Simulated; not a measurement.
Input

```
crystal:
  lattice:
    - [0.0, 3.23185431, 3.23185431]
    - [3.23185431, 0.0, 3.23185431]
    - [3.23185431, 3.23185431, 0.0]
  atoms:
    - { symbol: Ru, position: [0.0, 0.0, 0.0] }
    - { symbol: Nb, position: [0.5, 0.5, 0.5] }
    - { symbol: Nb, position: [0.75, 0.75, 0.75] }
    - { symbol: Nb, position: [0.25, 0.25, 0.25] }
hamiltonian:
  xc: pbesol
  pseudopotentials: { kind: paw_fr }
magnetization:
  noncollinear: true
  spin_orbit: true
kpoints:
  mp_grid: { grid: [7, 7, 7] }
  band_path:
    path:
      - [[0.0, 0.0, 0.0], [0.5, 0.0, 0.5], [0.5, 0.25, 0.75], [0.375, 0.375, 0.75], [0.0, 0.0, 0.0], [0.5, 0.5, 0.5], [0.625, 0.25, 0.625], [0.5, 0.25, 0.75], [0.5, 0.5, 0.5], [0.375, 0.375, 0.75]]
      - [[0.625, 0.25, 0.625], [0.5, 0.0, 0.5]]
    npoints: 14
scf:
  occupations: { method: fermi_dirac, width: 0.05 }
  n_extra_bands: 10
output:
  forces: true
  stress: true
  eigenvalues: true
  fatbands: false
  write_density: true
  write_potential: true
  elf: true
  volumetric_format: npy
```

Run with:

```sh
dft run input.yaml --threads 2 --pin off --max-ram 5632MiB --backend cpu --events-out ev --progress --plain --runs-dir out
```

Below, planes, directions and counts refer to the conventional cell (a = 6.46 Å, b = 6.46 Å, c = 6.46 Å, α = 90.00°, β = 90.00°, γ = 90.00°).

Space group Fm-3m; a structure from a database of computed crystals, not necessarily the ambient phase; computed pressure about −8 GPa in this cell.

Theory: Kohn-Sham DFT of a periodic cell, PBEsol, spin-orbit coupling, built-in PAW.

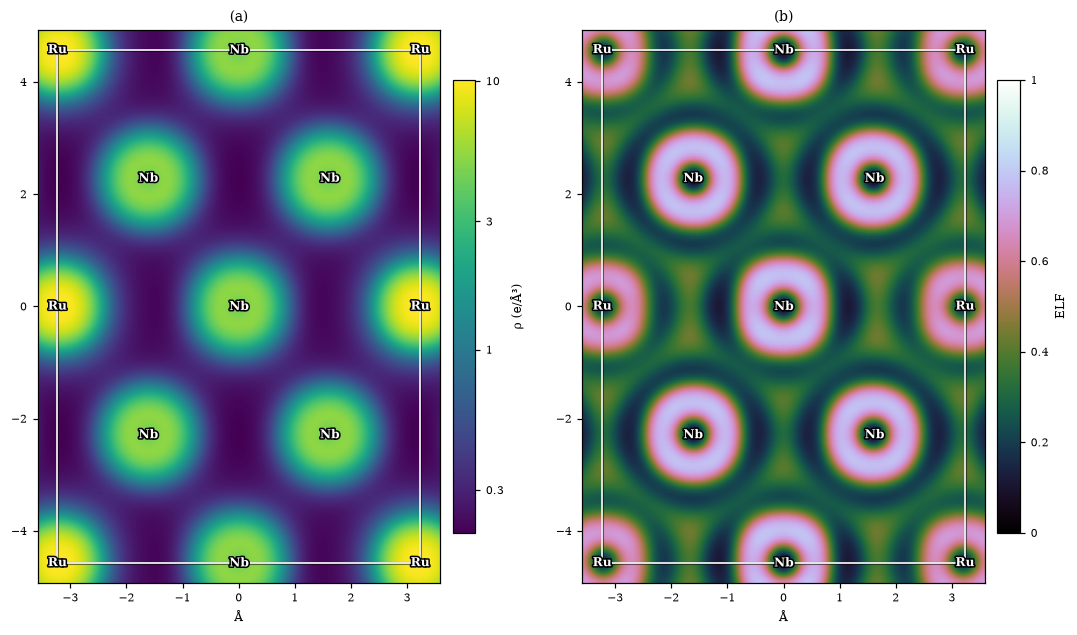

Nb$_{3}$Ru. (a) valence pseudo-density; (b) electron localisation function on the (011) plane of the conventional cell.

The density is the valence pseudo-density of a PAW calculation; it isn't the true density close to the nuclei.

Question: Read the bonding off the picture.

Answer:
- The section cuts through Ru and Nb sites.
- Nb–Nb (2.80 Å): ρ at the midpoint is about 0.32 e/Å³; the ELF is about 0.25 at the midpoint: no localised pair shows between them.
- Nb–Ru (2.80 Å): the density is about 0.33 e/Å³ at the midpoint; the ELF is about 0.30 at the midpoint; no shared electron pair shows on this line.
- Between the atoms the lowest density in this plane is 0.21 e/Å³.
- The features right at Ru and Nb lie inside the PAW spheres, where the map follows smoothed inner orbitals and isn't to be read closely.

Question: Metal or insulator at this level of theory?

Answer: It is metallic or semimetallic at this level of theory: no gap opens.

The PBEsol band structure with spin-orbit coupling behind this (4 atoms in its input) took 72 s on 2 threads of Arm Neoverse V1, with a peak memory of 0.91 GiB. The host was shared, and the program was a development build.
